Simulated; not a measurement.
**Si3H5Cl: single points with varied inputs**

How do the results and run time of Si3H5Cl respond when the settings are drawn wide?

Method: the settings change from run to run; program: unnamed code, Gaussian basis.

### 1 The molecule

The geometry comes from an earlier relaxation with PBE0-D4 in a triple-zeta def2 set; it is a stationary point, not always the lowest conformer.

9 atoms, charge 0, spin multiplicity 1.

Atoms are counted from 1 here; the program's logs count them from 0.

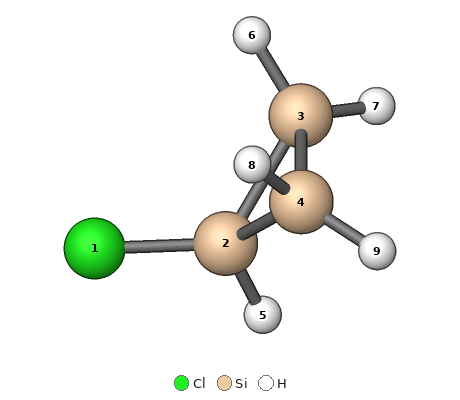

The geometry (chlorine green, silicon light orange, hydrogen white); atoms are numbered from 1 in the order of the file.

As a file:

```tsv
atom	x (Å)	y (Å)	z (Å)
Cl1	-2.1789	1.2138	-1.6664
Si2	-0.4781	0.1616	-1.1924
Si3	0.9815	0.8332	0.4826
Si4	-0.2982	-1.1227	0.7323
H5	0.1428	-0.3992	-2.4173
H6	0.5528	1.9370	1.3773
H7	2.4469	0.8139	0.2453
H8	-1.3697	-0.9990	1.7518
H9	0.2893	-2.4847	0.6695
```

### 2 wB97M-V/def2-mTZVP

Set apart from the defaults: atoms shaken by 0.15 Å, high accuracy.

Contents of in.yaml:

```yaml
crystal:
  periodic: [false, false, false]
  atoms:
    - {symbol: Cl, position_ang: [-2.087428, 1.069361, -1.739159]}
    - {symbol: Si, position_ang: [-0.244641, 0.412343, -1.447866]}
    - {symbol: Si, position_ang: [0.851975, 0.971455, 0.669289]}
    - {symbol: Si, position_ang: [-0.232887, -0.937053, 0.644074]}
    - {symbol: H, position_ang: [0.055429, -0.519694, -2.360887]}
    - {symbol: H, position_ang: [0.709880, 2.042717, 1.507540]}
    - {symbol: H, position_ang: [2.443478, 0.703781, 0.237954]}
    - {symbol: H, position_ang: [-1.655756, -1.078522, 2.086204]}
    - {symbol: H, position_ang: [0.276663, -2.471364, 0.667390]}
basis:
  gaussian: {orbitals: def2-mTZVP}
hamiltonian: {xc: {name: wB97M-V}}
accuracy: high
```

Started as:

```sh
$ dft run in.yaml --threads 2 --pin off --events-out ev --progress --plain --max-ram 4352MiB
```

Standard output (excerpt; [...] marks lines left out):

```text
Functional definition: wB97M-V
  name "wB97M-V"
  cite "Mardirossian & Head-Gordon, J. Chem. Phys. 144, 214110 (2016) doi:10.1063/1.4952647"
  cite "Becke, J. Chem. Phys. 107, 8554 (1997) doi:10.1063/1.475007"
  cite "Vydrov & Van Voorhis, J. Chem. Phys. 133, 244103 (2010) doi:10.1063/1.3521275"
  # Of w^i u^j: cxij and so on, Table III.
[...]
  gx(w, u) = 1 - cx + cx01*u + cx10*w
  gss(w, u) = css00 + css04*u^4 + css10*w + css20*w^2 + css43*w^4*u^3
  gos(w, u) = cos00 + cos10*w + (cos20 + cos21*u)*w^2 + (cos60 + cos61*u)*w^6
[...]
      + integral(e_c_pw_mod_opposite_spin*gos(b97_w_opposite, b97_u_opposite)) + vv10(b, c)
2037 factors; integrals over basis functions are off by at most 5.1e-9 eV
471 factors; integrals over basis functions are off by at most 2.5e-9 eV
[...]
mean field -36231.53207503 eV, -1331.4842451427 hartree, gradient 6.8e-8 eV, S^2 0.000000; 0 other end points of the search recorded, 0 dependent functions left out
reference -36231.53208074 eV, -1331.4842453526 hartree; 32, 32 occupied and 71, 71 virtual orbitals, 2037 factors
Total energy: -36231.53208074 eV, -1331.4842453526 hartree
```

Wall time 50 s (2 threads of Arm Neoverse V2, shared host); peak memory 0.79 GiB.

### 3 wB97X/cc-pVDZ

Set apart from the defaults: atoms shaken by 0.08 Å, a point charge of 2.00 e beside it, the search for lower states set to off.

Contents of in.yaml:

```yaml
crystal:
  periodic: [false, false, false]
  atoms:
    - {symbol: Cl, position_ang: [-2.196676, 1.310267, -1.579217]}
    - {symbol: Si, position_ang: [-0.423822, 0.233769, -1.027540]}
    - {symbol: Si, position_ang: [0.971445, 0.806234, 0.457924]}
    - {symbol: Si, position_ang: [-0.287784, -1.071794, 0.925630]}
    - {symbol: H, position_ang: [0.092176, -0.430908, -2.501741]}
    - {symbol: H, position_ang: [0.482844, 2.007485, 1.314048]}
    - {symbol: H, position_ang: [2.554627, 0.734449, 0.423562]}
    - {symbol: H, position_ang: [-1.405883, -0.888309, 1.884168]}
    - {symbol: H, position_ang: [0.211254, -2.474318, 0.586205]}
basis:
  gaussian: {orbitals: cc-pVDZ, point_charges: [{charge: 2.00, position_ang: [6.565, -0.548, 0.728]}]}
hamiltonian: {xc: {name: wB97X}}
scf: {lower_state_search: off}
output: {forces: true}
```

The command is unchanged.

Standard output (excerpt; [...] marks lines left out):

```text
Functional definition: wB97X
  name "wB97X"
  cite "Chai & Head-Gordon, J. Chem. Phys. 128, 084106 (2008) doi:10.1063/1.2834918"
  cite "Becke, J. Chem. Phys. 107, 8554 (1997) doi:10.1063/1.475007"
[...]
  # The coefficients of nought are those of the uniform gas.
[...]
      + exact_x_lr(omega)
[...]
      + integral(e_c_pw_opposite_spin*poly(b97_u_opposite, 1, cos1, cos2, cos3, cos4))
[...]
960 factors; integrals over basis functions are off by at most 1.1e-3 eV
330 factors; integrals over basis functions are off by at most 8.6e-6 eV
[...]
mean field -36235.70332663 eV, -1331.6375358117 hartree, gradient 3.8e-6 eV, S^2 0.000000; 0 other end points of the search recorded, 0 dependent functions left out
[...]
reference -36235.70329358 eV, -1331.6375345972 hartree; 32, 32 occupied and 65, 65 virtual orbitals, 960 factors
Total energy: -36235.70329358 eV, -1331.6375345972 hartree
Atom 0 at    -2.196676     1.310267    -1.579217 Å, force     1.199289    -0.419465     0.554534 eV/Å
Atom 1 at    -0.423822     0.233769    -1.027540 Å, force    -2.659676    -1.578732    -5.066310 eV/Å
Atom 2 at     0.971445     0.806234     0.457924 Å, force     2.775258     1.882886     2.949799 eV/Å
Atom 3 at    -0.287784    -1.071794     0.925630 Å, force    -0.297688    -0.580728    -0.703166 eV/Å
Atom 4 at     0.092176    -0.430908    -2.501741 Å, force    -0.528233     0.809154     2.322259 eV/Å
Atom 5 at     0.482844     2.007485     1.314048 Å, force     0.455809    -0.768577    -0.438329 eV/Å
Atom 6 at     2.554627     0.734449     0.423562 Å, force    -0.767353     0.152670    -0.108463 eV/Å
Atom 7 at    -1.405883    -0.888309     1.884168 Å, force     0.121591    -0.140105     0.178141 eV/Å
Atom 8 at     0.211254    -2.474318     0.586205 Å, force    -0.145387     0.578664     0.323487 eV/Å
Dipole moment:    -0.344327    -0.179206     0.159283 e Å
Checks for a lower state left out: stability, starts, cluster_reference, orbital_swaps, neighbouring_geometries, increment
```

Wall time 4.3 s (2 threads of Arm Neoverse V2, shared host).

Largest force 5.936 eV/Å, dipole 2.02 D.

### 4 PBE/aug-cc-pVTZ

Options: multiplicity 3, D3(BJ) with three-body dispersion, high accuracy.

Contents of in.yaml:

```yaml
crystal:
  periodic: [false, false, false]
  atoms:
    - {symbol: Cl, position_ang: [-2.178889, 1.213781, -1.666369]}
    - {symbol: Si, position_ang: [-0.478103, 0.161590, -1.192449]}
    - {symbol: Si, position_ang: [0.981548, 0.833171, 0.482628]}
    - {symbol: Si, position_ang: [-0.298150, -1.122707, 0.732347]}
    - {symbol: H, position_ang: [0.142817, -0.399196, -2.417296]}
    - {symbol: H, position_ang: [0.552777, 1.937007, 1.377300]}
    - {symbol: H, position_ang: [2.446922, 0.813876, 0.245312]}
    - {symbol: H, position_ang: [-1.369741, -0.999013, 1.751828]}
    - {symbol: H, position_ang: [0.289320, -2.484707, 0.669498]}
basis:
  gaussian: {orbitals: aug-cc-pVTZ}
magnetization: {spin_polarized: true, initial_magnetization: 2}
hamiltonian: {xc: {name: PBE}, dispersion: d3bjatm}
accuracy: high
output: {forces: true}
```

Same command.

Standard output (excerpt; [...] marks lines left out):

```text
Functional definition: PBE
  name "PBE"
  cite "Perdew, Burke & Ernzerhof, Phys. Rev. Lett. 77, 3865 (1996) doi:10.1103/PhysRevLett.77.3865"
  parent pbe
[...]
4772 factors; integrals over basis functions are off by at most 3.6e-9 eV
[...]
mean field -36217.99075519 eV, -1330.9866108174 hartree, gradient 8.0e-8 eV, S^2 2.005567; 6 other end points of the search recorded, 0 dependent functions left out
[...]
reference -36217.99076479 eV, -1330.9866111702 hartree; 33, 31 occupied and 282, 284 virtual orbitals, 4772 factors
Total energy: -36218.25549148 eV, -1330.9963396965 hartree
Atom 0 at    -2.178889     1.213781    -1.666369 Å, force    -1.133566     0.659425    -0.677930 eV/Å
Atom 1 at    -0.478103     0.161590    -1.192449 Å, force     0.438927    -0.304751     0.088382 eV/Å
Atom 2 at     0.981548     0.833171     0.482628 Å, force    -0.445203    -1.739583     0.761317 eV/Å
Atom 3 at    -0.298150    -1.122707     0.732347 Å, force     1.469494     1.219233     0.360780 eV/Å
Atom 4 at     0.142817    -0.399196    -2.417296 Å, force    -0.192155     0.079521    -0.400017 eV/Å
Atom 5 at     0.552777     1.937007     1.377300 Å, force    -0.043573     0.572266    -0.090833 eV/Å
Atom 6 at     2.446922     0.813876     0.245312 Å, force     0.410919     0.141363    -0.061318 eV/Å
Atom 7 at    -1.369741    -0.999013     1.751828 Å, force    -0.541594    -0.193379     0.008988 eV/Å
Atom 8 at     0.289320    -2.484707     0.669498 Å, force     0.036750    -0.434097     0.010630 eV/Å
Dipole moment:     0.168498    -0.100089     0.070774 e Å
```

Run time: 1.8 min. Hardware: 2 threads of Arm Neoverse V2, shared host; peak memory 3.1 GiB.

Largest force 1.950 eV/Å, dipole 1.00 D, ⟨S²⟩ 2.006.

### 5 wPBEh/6-31++G**

Changes to in.yaml since step 4:

```diff
@@ -13,6 +13,4 @@
 basis:
-  gaussian: {orbitals: aug-cc-pVTZ}
-magnetization: {spin_polarized: true, initial_magnetization: 2}
-hamiltonian: {xc: {name: PBE}, dispersion: d3bjatm}
-accuracy: high
+  gaussian: {orbitals: "6-31++G**"}
+hamiltonian: {xc: {name: wPBEh}}
 output: {forces: true}
```

The command is unchanged.

Standard output (excerpt; [...] marks lines left out):

```text
Functional definition: wPBEh
  name "wPBEh"
  cite "Heyd, Scuseria & Ernzerhof, J. Chem. Phys. 118, 8207 (2003) doi:10.1063/1.1564060"
  cite "Krukau, Vydrov, Izmaylov & Scuseria, J. Chem. Phys. 125, 224106 (2006) doi:10.1063/1.2404663"
  cite "Heyd & Scuseria, J. Chem. Phys. 120, 7274 (2004) doi:10.1063/1.1668634"
  cite "Ernzerhof & Perdew, J. Chem. Phys. 109, 3313 (1998) doi:10.1063/1.476928"
  cite "Perdew, Burke & Ernzerhof, Phys. Rev. Lett. 77, 3865 (1996) doi:10.1103/PhysRevLett.77.3865"
  parent pbe
[...]
1045 factors; integrals over basis functions are off by at most 1.8e-3 eV
138 factors; integrals over basis functions are off by at most 1.8e-6 eV
[...]
mean field -36223.13199801 eV, -1331.1755480063 hartree, gradient 2.9e-5 eV, S^2 0.000000; 0 other end points of the search recorded, 0 dependent functions left out
[...]
reference -36223.13208822 eV, -1331.1755513211 hartree; 32, 32 occupied and 90, 90 virtual orbitals, 1045 factors
Total energy: -36223.13208822 eV, -1331.1755513211 hartree
Atom 0 at    -2.178889     1.213781    -1.666369 Å, force    -0.257730     0.156683    -0.084838 eV/Å
Atom 1 at    -0.478103     0.161590    -1.192449 Å, force     0.219701    -0.133936     0.046781 eV/Å
Atom 2 at     0.981548     0.833171     0.482628 Å, force     0.024365     0.021450     0.039439 eV/Å
Atom 3 at    -0.298150    -1.122707     0.732347 Å, force    -0.002077    -0.024862     0.048053 eV/Å
Atom 4 at     0.142817    -0.399196    -2.417296 Å, force     0.003559    -0.009885    -0.045727 eV/Å
Atom 5 at     0.552777     1.937007     1.377300 Å, force    -0.014367     0.030839     0.014021 eV/Å
Atom 6 at     2.446922     0.813876     0.245312 Å, force     0.039205    -0.007804    -0.018243 eV/Å
Atom 7 at    -1.369741    -0.999013     1.751828 Å, force    -0.031558     0.003449     0.016438 eV/Å
Atom 8 at     0.289320    -2.484707     0.669498 Å, force     0.018902    -0.035935    -0.015924 eV/Å
Dipole moment:     0.272741    -0.161904     0.133042 e Å
```

Run time: 3.6 s. Hardware: 2 threads of Arm Neoverse V2, shared host.

Largest force 0.313 eV/Å, dipole 1.65 D.

### 6 B2PLYP/def2-TZVP

This run has relativity set to none.

Changes to in.yaml since step 5:

```diff
@@ -13,4 +13,3 @@
 basis:
-  gaussian: {orbitals: "6-31++G**"}
-hamiltonian: {xc: {name: wPBEh}}
-output: {forces: true}
+  gaussian: {orbitals: def2-TZVP}
+hamiltonian: {xc: {name: B2PLYP}, pseudopotentials: {relativity: none}}
```

Same command.

Standard output (excerpt; [...] marks lines left out):

```text
Functional definition: B2PLYP
  name "B2PLYP"
  cite "Grimme, J. Chem. Phys. 124, 034108 (2006) doi:10.1063/1.2148954"
  cite "Becke, Phys. Rev. A 38, 3098 (1988) doi:10.1103/PhysRevA.38.3098"
  cite "Lee, Yang & Parr, Phys. Rev. B 37, 785 (1988) doi:10.1103/PhysRevB.37.785"
[...]
1122 factors; integrals over basis functions are off by at most 1.2e-3 eV
[...]
mean field -36219.53300220 eV, -1331.0432873496 hartree, gradient 4.0e-6 eV, S^2 0.000000; 0 other end points of the search recorded, 0 dependent functions left out
20 core orbitals not correlated: weight in the atoms' cores, before any rotation towards them, 1.000 or more for the frozen orbitals, at most 0.000 for the correlated occupied ones
reference -36219.53320264 eV, -1331.0432947158 hartree; 12, 12 occupied and 146, 146 virtual orbitals, 1122 factors
second order -17.90091998 eV of doubles, -0.00000000 eV of singles
Total energy: -36224.36645104 eV, -1331.2209133182 hartree
```

It took 5.5 s on 2 threads of Arm Neoverse V2, shared host.

(Continued in part 2 of 2.)
